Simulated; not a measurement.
# Run report: Ta27BN27, geometry relaxation (part 1 of 3)

- system: Ta27BN27 (defect cell, 55 atoms in the cell)
- method: DFT PBE, scalar-relativistic, plane waves, PAW, spin-polarised

The structure derives from an entry of the Crystallography Open Database.

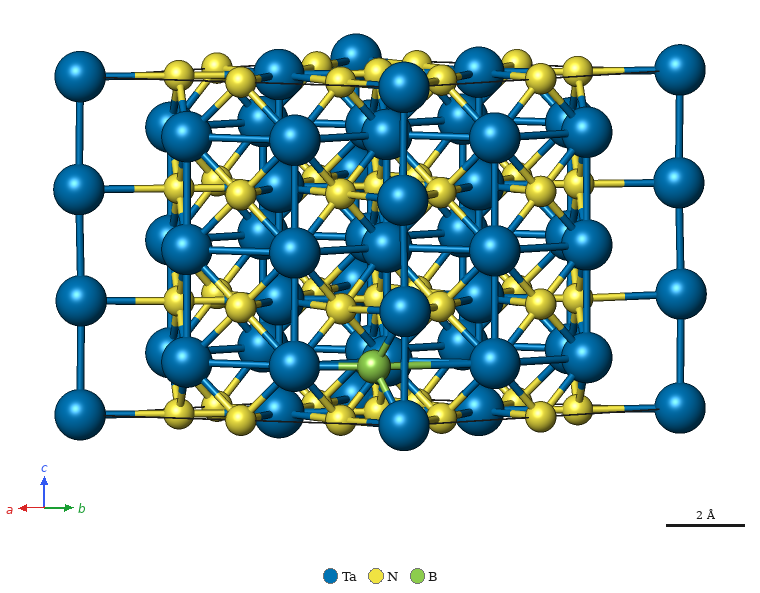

*The structure as given in the input (ball-and-stick view of the cell of the calculation, seen at an oblique angle). An atom can appear more than once, as a periodic image.*

Input file
```yaml
crystal:
  lattice:
    - [7.7865, 4.495538, 0.0]
    - [-7.7865, 4.495538, 0.0]
    - [0.0, 0.0, 8.724]
  atoms:
    - { symbol: Ta, position: [-0.0016526249, 0.0023905817, 0.0003857868], spin: 0.5 }
    - { symbol: Ta, position: [-0.0073305574, 0.0009547809, 0.3371297658], spin: 0.5 }
    - { symbol: Ta, position: [0.0, 0.0, 0.666667] }
    - { symbol: Ta, position: [0.333333, 0.666667, 0.0] }
    - { symbol: Ta, position: [0.333333, 0.666667, 0.333333] }
    - { symbol: Ta, position: [0.333333, 0.666667, 0.666667] }
    - { symbol: Ta, position: [0.666667, 0.333333, 0.0] }
    - { symbol: Ta, position: [0.666667, 0.333333, 0.333333] }
    - { symbol: Ta, position: [0.666667, 0.333333, 0.666667] }
    - { symbol: Ta, position: [0.333333, 0.333333, 0.166667] }
    - { symbol: Ta, position: [0.333333, 0.333333, 0.5] }
    - { symbol: Ta, position: [0.333333, 0.333333, 0.833333] }
    - { symbol: Ta, position: [0.666667, 0.0, 0.166667] }
    - { symbol: Ta, position: [0.666667, 0.0, 0.5] }
    - { symbol: Ta, position: [0.666667, 0.0, 0.833333] }
    - { symbol: Ta, position: [0.0034477371, 0.6684558437, 0.1652208726], spin: 0.5 }
    - { symbol: Ta, position: [0.0, 0.666667, 0.5] }
    - { symbol: Ta, position: [0.0, 0.666667, 0.833333] }
    - { symbol: Ta, position: [0.333333, 1.0, 0.166667] }
    - { symbol: Ta, position: [0.333333, 1.0, 0.5] }
    - { symbol: Ta, position: [0.333333, 1.0, 0.833333] }
    - { symbol: Ta, position: [0.6664813091, 0.6672575941, 0.1634388004], spin: 0.5 }
    - { symbol: Ta, position: [0.666667, 0.666667, 0.5] }
    - { symbol: Ta, position: [0.666667, 0.666667, 0.833333] }
    - { symbol: Ta, position: [0.0, 0.333333, 0.166667] }
    - { symbol: Ta, position: [0.0, 0.333333, 0.5] }
    - { symbol: Ta, position: [0.0, 0.333333, 0.833333] }
    - { symbol: "N", position: [0.1691710775, 0.8318813808, -0.001064583] }
    - { symbol: "N", position: [0.1687791392, 0.8316176184, 0.3276884713] }
    - { symbol: "N", position: [0.166667, 0.833333, 0.666667] }
    - { symbol: "N", position: [0.5, 0.5, 0.0] }
    - { symbol: "N", position: [0.5, 0.5, 0.333333] }
    - { symbol: "N", position: [0.5, 0.5, 0.666667] }
    - { symbol: "N", position: [0.833333, 0.166667, 0.0] }
    - { symbol: "N", position: [0.833333, 0.166667, 0.333333] }
    - { symbol: "N", position: [0.833333, 0.166667, 0.666667] }
    - { symbol: "N", position: [0.333333, 0.166667, 0.0] }
    - { symbol: "N", position: [0.333333, 0.166667, 0.333333] }
    - { symbol: "N", position: [0.333333, 0.166667, 0.666667] }
    - { symbol: "N", position: [0.6632232928, 0.8327124737, -0.00075495] }
    - { symbol: "N", position: [0.6728823051, 0.8360275565, 0.3299850642] }
    - { symbol: "N", position: [0.666667, 0.833333, 0.666667] }
    - { symbol: "N", position: [0.0, 0.5, 0.0] }
    - { symbol: "N", position: [0.0, 0.5, 0.333333] }
    - { symbol: "N", position: [0.0, 0.5, 0.666667] }
    - { symbol: "N", position: [0.166667, 0.333333, 0.0] }
    - { symbol: "N", position: [0.166667, 0.333333, 0.333333] }
    - { symbol: "N", position: [0.166667, 0.333333, 0.666667] }
    - { symbol: "N", position: [0.5, 0.0, 0.0] }
    - { symbol: "N", position: [0.5, 0.0, 0.333333] }
    - { symbol: "N", position: [0.5, 0.0, 0.666667] }
    - { symbol: "N", position: [0.8312164679, 0.6647370686, -0.0032703698], spin: 0.5 }
    - { symbol: "N", position: [0.8355557179, 0.6701886834, 0.326512538], spin: 0.5 }
    - { symbol: "N", position: [0.833333, 0.666667, 0.666667] }
    - { symbol: B, position: [0.9179726054, 0.8411681707, 0.1649057665], spin: 0.5 }
magnetization:
  spin_polarized: true
basis:
  ecutwfc: 420
  fft_grid_basis: typed
kpoints:
  mp_grid: { grid: [3, 3, 2] }
hamiltonian:
  xc: pbe
  pseudopotentials: { kind: paw }
scf:
  occupations: { method: gaussian, width: 0.05 }
output:
  forces: true
  stress: false
  eigenvalues: false
  bader: false
  write_density: false
  volumetric_format: npy
  populations: true
relax:
  adjacent_minimum: "off"
  max_steps: 30
  f_tol: 0.05
```

Machine: 8 threads of Arm Neoverse N1, 98 GiB of memory available, shared host.

Launched with:
```bash
dft run input.yaml --threads 8 --pin off --max-ram 16384MiB --backend cpu --events-out ev --progress --plain --runs-dir out
```

Output
```
settings of this run that can trade accuracy for cost: output.eigenvalues: false. Do not mix this run's numbers with those of runs without the same settings; the input reference describes each key
Engine: dft, aarch64-unknown-linux-gnu
Pseudopotentials: kind: paw
Pseudopotential: Ta, paw, valence charge 13, recommended cutoff 420 eV (normal), Ta.paw
Pseudopotential: N, paw, valence charge 5, recommended cutoff 420 eV (normal), N.paw
Pseudopotential: B, paw, valence charge 3, recommended cutoff 420 eV (normal), B.paw
Functional definition: PBE
  parameter kappa = 0.804
  parameter beta = 0.06672455060314922
  exchange = pbe_x(kappa = kappa, mu = beta*pi^2/3)
  correlation = pbe_c(beta = beta)
Crystal: 55 atoms, lattice volume = 610.759 Å³
Basis set: ecut = 420 eV, 11873 PW (Γ), exchange–correlation on 128×128×120 points (8 copies of the dense FFT grid, shifted against one another)
Bands: 302, of which v1, the nominal top of the filled ones, is band 245 counted from 1 (244 counted from 0)
Symmetry: 1 space group operations
Space group: P1 (ITA 1), of the structure as read, at distance tolerance 8.5e-5 Å
Magnetic group: BNS 1.1 (UNI 1), of the structure as read, at distance tolerance 8.5e-5 Å
k-points: 10 of 18 (time reversal used)
Non-local potential: Ta, projectors of the file, l = 0: 3, l = 1: 2, l = 2: 2, l = 3: 1
Non-local potential: N, projectors of the file, l = 0: 2, l = 1: 2, l = 2: 1
Non-local potential: B, projectors of the file, l = 0: 2, l = 1: 2, l = 2: 1
PAW form: soft (Blöchl's): semilocal exchange-correlation on the pseudo side does not see the compensation charge
PAW one-centre angular grid: Ta, 590 points (default); XC on 64 Gauss nodes
PAW one-centre angular grid: N, 110 points (default); XC on 64 Gauss nodes
PAW one-centre angular grid: B, 110 points (default); XC on 64 Gauss nodes
Initial density: superposition of atomic densities (chi_scale 0.1, normalization cell, long waves kept (reshape's long-wave potential 0.03 eV rms))
Starting moments: Σ|m| = 3.5 μB on 7 of 55 sites
Initial wavefunctions: pseudopotential atomic-orbital guess
Functional: x = pbe(κ = 0.804, μ = 0.2195149727645171), c = pbe(β = 0.06672455060314922)
SCF iter   1: F=—  HF=-278720.402961 eV  |F-HF|=—  |Δ(HF+E_count)|=         —  Δρ=4.20e-2 (↑4.20e-2 ↓4.11e-2)  dr2=5.17e1  dr2_m=3.34e-1  M=0.335 μB ∫|m|=1.284 μB  β_m=0.30  ethr=3.10e-3  ⟨swp⟩=5.8  Hψ=22693  notcnv=0  defer=252
Mixer restart at iter 1: flushing history
preconditioner: auto → Kerker (q_TF=auto, 2.629 Å⁻¹)  [metal: Δε(μ)=0.042 eV  Ē_g=9.721 eV  σ=0.050 eV  W_gap=0.44  n_scr=198 (ndim 8)  ℏωp=24.8 eV  f_vac=0.000  D(μ)=7.92/eV (n_scr^D=28)]
spin=Collinear: Kerker preconditioning applied to the charge; magnetization (m = ρ↑ − ρ↓) channel mixes plain (no charge-response kernel on spin).
SCF iter   2: F=—  HF=-278719.766634 eV  |F-HF|=—  |Δ(HF+E_count)|=   6.36e-1  Δρ=2.71e-2 (↑2.70e-2 ↓2.71e-2)  dr2=2.13e1  dr2_m=1.70e-1  M=0.552 μB ∫|m|=1.084 μB  β_m=0.53  ethr=3.10e-3  ⟨swp⟩=2.0  Hψ=9139  notcnv=0  defer=1001
SCF iter   3: F=—  HF=-278726.142397 eV  |F-HF|=—  |Δ(HF+E_count)|=    6.38e0  Δρ=1.12e-2 (↑9.52e-3 ↓1.12e-2)  dr2=5.46e0  dr2_m=2.34e-2  M=0.459 μB ∫|m|=0.659 μB  β_m=0.76  ethr=3.10e-3  ⟨swp⟩=3.2  Hψ=8480  notcnv=0  defer=1005
SCF iter   4: F=—  HF=-278726.373784 eV  |F-HF|=—  |Δ(HF+E_count)|=   2.31e-1  Δρ=3.20e-3 (↑3.20e-3 ↓3.10e-3)  dr2=5.71e-1  dr2_m=1.88e-3  M=0.190 μB ∫|m|=0.286 μB  β_m=0.80  ethr=1.12e-3  ⟨swp⟩=3.2  Hψ=9729  notcnv=0  defer=1002
SCF iter   5: F=—  HF=-278726.499840 eV  |F-HF|=—  |Δ(HF+E_count)|=   1.26e-1  Δρ=1.68e-3 (↑1.68e-3 ↓1.51e-3)  dr2=1.03e-1  dr2_m=3.97e-4  M=0.144 μB ∫|m|=0.184 μB  β_m=0.90  ethr=1.17e-4  ⟨swp⟩=2.0  Hψ=8098  notcnv=0  defer=1002
SCF iter   6: F=—  HF=-278726.573988 eV  |F-HF|=—  |Δ(HF+E_count)|=         —  Δρ=9.72e-4 (↑9.72e-4 ↓7.67e-4)  dr2=4.77e-2  dr2_m=2.94e-4  M=0.099 μB ∫|m|=0.117 μB  β_m=0.90  ethr=2.10e-5  ⟨swp⟩=2.0  Hψ=8461  notcnv=0  defer=1002
Mixer restart at iter 6: flushing history
SCF iter   7: F=—  HF=-278726.577659 eV  |F-HF|=—  |Δ(HF+E_count)|=   3.67e-3  Δρ=4.85e-4 (↑4.85e-4 ↓4.34e-4)  dr2=1.18e-2  dr2_m=5.85e-5  M=0.071 μB ∫|m|=0.081 μB  β_m=0.85  ethr=9.76e-6  ⟨swp⟩=2.0  Hψ=8399  notcnv=0  defer=1002
SCF iter   8: F=—  HF=-278726.576757 eV  |F-HF|=—  |Δ(HF+E_count)|=   9.03e-4  Δρ=2.42e-4 (↑2.15e-4 ↓2.42e-4)  dr2=2.63e-3  dr2_m=2.26e-5  M=0.056 μB ∫|m|=0.062 μB  β_m=0.77  ethr=2.42e-6  ⟨swp⟩=2.2  Hψ=8310  notcnv=0  defer=995
SCF iter   9: F=—  HF=-278726.577173 eV  |F-HF|=—  |Δ(HF+E_count)|=   4.16e-4  Δρ=1.35e-4 (↑8.71e-5 ↓1.35e-4)  dr2=7.17e-4  dr2_m=1.21e-5  M=0.044 μB ∫|m|=0.049 μB  β_m=0.89  ethr=5.37e-7  ⟨swp⟩=2.0  Hψ=6693  notcnv=0  defer=992
SCF iter  10: F=—  HF=-278726.577238 eV  |F-HF|=—  |Δ(HF+E_count)|=   6.55e-5  Δρ=7.42e-5 (↑5.05e-5 ↓7.42e-5)  dr2=2.40e-4  dr2_m=6.57e-6  M=0.035 μB ∫|m|=0.039 μB  β_m=0.94  ethr=1.47e-7  ⟨swp⟩=2.0  Hψ=8236  notcnv=0  defer=992
SCF iter  11: F=—  HF=-278726.577234 eV  |F-HF|=—  |Δ(HF+E_count)|=   4.74e-6  Δρ=3.81e-5 (↑3.81e-5 ↓2.76e-5)  dr2=2.85e-5  dr2_m=3.23e-6  M=0.025 μB ∫|m|=0.028 μB  β_m=0.97  ethr=4.91e-8  ⟨swp⟩=2.0  Hψ=8282  notcnv=0  defer=992
SCF iter  12: F=—  HF=-278726.577238 eV  |F-HF|=—  |Δ(HF+E_count)|=   3.98e-6  Δρ=2.39e-5 (↑2.39e-5 ↓1.97e-5)  dr2=1.33e-5  dr2_m=1.64e-6  M=0.018 μB ∫|m|=0.021 μB  β_m=0.92  ethr=5.82e-9  ⟨swp⟩=2.0  Hψ=9078  notcnv=0  defer=992
SCF iter  13: F=—  HF=-278726.577239 eV  |F-HF|=—  |Δ(HF+E_count)|=   1.05e-6  Δρ=1.24e-5 (↑9.00e-6 ↓1.24e-5)  dr2=2.06e-6  dr2_m=4.98e-7  M=0.014 μB ∫|m|=0.016 μB  β_m=0.96  ethr=2.72e-9  ⟨swp⟩=1.0  Hψ=14871  notcnv=0
SCF iter  14: F=-278726.577240 eV  HF=-278726.577241 eV  |F-HF|=7.55e-7  |Δ(HF+E_count)|=   2.11e-6  Δρ=7.43e-6 (↑6.64e-6 ↓7.43e-6)  dr2=1.04e-6  dr2_m=1.67e-7  M=0.008 μB ∫|m|=0.009 μB  ethr=4.21e-10  ⟨swp⟩=3.0  Hψ=12750  notcnv=0
WARN: the starting moments were not kept: the SCF closed with an absolute magnetisation of 9.3e-3 μB, where they sum to 3.5 μB in size (7 sites). That is at most 0.1 of that sum. Measured as dr2_m measures the in/out step, that magnetisation stands 3.6e-6 eV from none, at or under the dr2_threshold of 6.3e-5 eV: it is no larger than a step whose dr2_m would equal this threshold. The system may hold no moment; this SCF shows only that its start led to no more than that. To try another start: raise the starting moments (crystal.atoms[].spin, magnetization.per_species, magnetization.initial_magnetization, or on a non-collinear deck that types none of these the spinor_matrix: blocks that start its atoms; where the total moment is fixed, keep their sum and leave initial_magnetization as it is; typed ones take the place of any that the run laid by itself, positive ones on a crystal's lanthanoids without a Hubbard term where scf.initial_density.shell_occupations: [] is typed) or, if the notice of its spin-set hold's release reads "site moments contracting" or "site moments show no strong build", lengthen the hold (scf.mixing.spin_hold: { on: { confirm: 4 } }). Each may lead to a state that holds a moment. A second SCF, from the converged charge density, with the starting moments and any scf.initial_density.shell_occupations laid on it anew, would have followed, and was not run: the deck does not ask for one (magnetization.retry_lost_moments is false, the default). To let it run, set magnetization.retry_lost_moments: true and run the deck again, where that key's refused combinations let it; where memory then withholds it, that run's warning says so.
SCF 1 converged in 14 iterations: F = -278726.577240 eV  dr2 = 1.04e-6
  greatest PAW one-centre occupation: 1.000 electrons in one spin orbital (limit 2), on the Ta atom at site 21 (counted from 0), in its partial waves of l = 0
relax step   1: F+E_penalty+E_count = -278726.57724010 eV  Δ(F+E_penalty+E_count) = +0.000e0 eV  max|allowed force component| = 4.450e0 eV/Å  Δτ_max = 0.0000 Å  (14 SCF iters, dr2 threshold 6.25e-5 eV, accepted)
Initial density: handed on by an earlier stage of this run
Starting moments: Σ|m| = 3.5 μB on 7 of 55 sites; this step starts from the density that it was given
Initial wavefunctions: those handed on with the density
iter 1 solved again at ethr=6.70e-4 eV; its pass at ethr=3.10e-3 eV (dr2=3.28e0 eV) is discarded
SCF iter   1: F=—  HF=-278727.976364 eV  |F-HF|=—  |Δ(HF+E_count)|=         —  Δρ=7.02e-3 (↑6.91e-3 ↓7.02e-3)  dr2=3.30e0  dr2_m=1.82e-2  M=-0.016 μB ∫|m|=0.083 μB  β_m=0.30  ethr=6.70e-4  ⟨swp⟩=1.1  Hψ=19277  notcnv=0  defer=895
preconditioner: auto → Kerker (q_TF=auto, 2.629 Å⁻¹)  [metal: Δε(μ)=0.006 eV  Ē_g=9.378 eV  σ=0.050 eV  W_gap=0.07  n_scr=198 (ndim 8)  ℏωp=24.8 eV  f_vac=0.000  D(μ)=18.07/eV (n_scr^D=144)]
spin=Collinear: Kerker preconditioning applied to the charge; magnetization (m = ρ↑ − ρ↓) channel mixes plain (no charge-response kernel on spin).
SCF iter   2: F=—  HF=-278728.245220 eV  |F-HF|=—  |Δ(HF+E_count)|=   2.69e-1  Δρ=5.04e-3 (↑4.95e-3 ↓5.04e-3)  dr2=1.67e0  dr2_m=9.77e-3  M=-0.018 μB ∫|m|=0.065 μB  β_m=0.64  ethr=6.70e-4  ⟨swp⟩=1.9  Hψ=6165  notcnv=0  defer=925
SCF iter   3: F=—  HF=-278728.362504 eV  |F-HF|=—  |Δ(HF+E_count)|=   1.17e-1  Δρ=1.29e-3 (↑1.24e-3 ↓1.29e-3)  dr2=2.13e-1  dr2_m=1.74e-4  M=-0.011 μB ∫|m|=0.018 μB  β_m=0.67  ethr=3.42e-4  ⟨swp⟩=2.9  Hψ=8457  notcnv=0  defer=994
SCF iter   4: F=—  HF=-278728.324149 eV  |F-HF|=—  |Δ(HF+E_count)|=   3.84e-2  Δρ=6.47e-4 (↑6.47e-4 ↓6.38e-4)  dr2=1.49e-2  dr2_m=3.35e-5  M=-0.007 μB ∫|m|=0.009 μB  β_m=0.77  ethr=4.36e-5  ⟨swp⟩=2.9  Hψ=9306  notcnv=0  defer=984
SCF iter   5: F=—  HF=-278728.347948 eV  |F-HF|=—  |Δ(HF+E_count)|=   2.38e-2  Δρ=4.16e-4 (↑4.16e-4 ↓4.04e-4)  dr2=8.20e-3  dr2_m=2.34e-6  M=-0.005 μB ∫|m|=0.005 μB  β_m=0.88  ethr=3.05e-6  ⟨swp⟩=2.0  Hψ=8232  notcnv=0  defer=984
SCF iter   6: F=—  HF=-278728.350447 eV  |F-HF|=—  |Δ(HF+E_count)|=   2.50e-3  Δρ=1.69e-4 (↑1.69e-4 ↓1.65e-4)  dr2=2.16e-3  dr2_m=6.31e-7  M=-0.003 μB ∫|m|=0.004 μB  β_m=0.93  ethr=1.68e-6  ⟨swp⟩=2.0  Hψ=8232  notcnv=0  defer=984
SCF iter   7: F=—  HF=-278728.350140 eV  |F-HF|=—  |Δ(HF+E_count)|=   3.06e-4  Δρ=6.00e-5 (↑5.60e-5 ↓6.00e-5)  dr2=2.58e-4  dr2_m=1.13e-7  M=-0.002 μB ∫|m|=0.002 μB  β_m=0.94  ethr=4.41e-7  ⟨swp⟩=2.0  Hψ=8197  notcnv=0  defer=984
SCF iter   8: F=—  HF=-278728.350166 eV  |F-HF|=—  |Δ(HF+E_count)|=   2.57e-5  Δρ=2.77e-5 (↑2.58e-5 ↓2.77e-5)  dr2=5.36e-5  dr2_m=3.08e-8  M=-0.001 μB ∫|m|=0.001 μB  β_m=0.97  ethr=5.28e-8  ⟨swp⟩=2.0  Hψ=7895  notcnv=0  defer=984
SCF iter   9: F=-278728.350158 eV  HF=-278728.350170 eV  |F-HF|=1.13e-5  |Δ(HF+E_count)|=   3.36e-6  Δρ=1.69e-5 (↑1.63e-5 ↓1.69e-5)  dr2=1.29e-5  dr2_m=5.75e-9  M=-0.001 μB ∫|m|=0.001 μB  ethr=1.10e-8  ⟨swp⟩=1.0  Hψ=14612  notcnv=0
the starting moments were not kept: the SCF closed with an absolute magnetisation of 8.9e-4 μB, where they sum to 3.5 μB in size (7 sites). That is at most 0.1 of that sum. Measured as dr2_m measures the in/out step, that magnetisation stands 2.9e-8 eV from none, at or under the dr2_threshold of 1.0e-4 eV: it is no larger than a step whose dr2_m would equal this threshold.
SCF 2 converged in 9 iterations: F = -278728.350158 eV  dr2 = 1.29e-5
  greatest PAW one-centre occupation: 0.999 electrons in one spin orbital (limit 2), on the Ta atom at site 15 (counted from 0), in its partial waves of l = 0
```

Run time: the run behind this (55 atoms in its input) took 49 min of wall time on 8 threads of Arm Neoverse N1. The machine was shared, and the program was a development build.
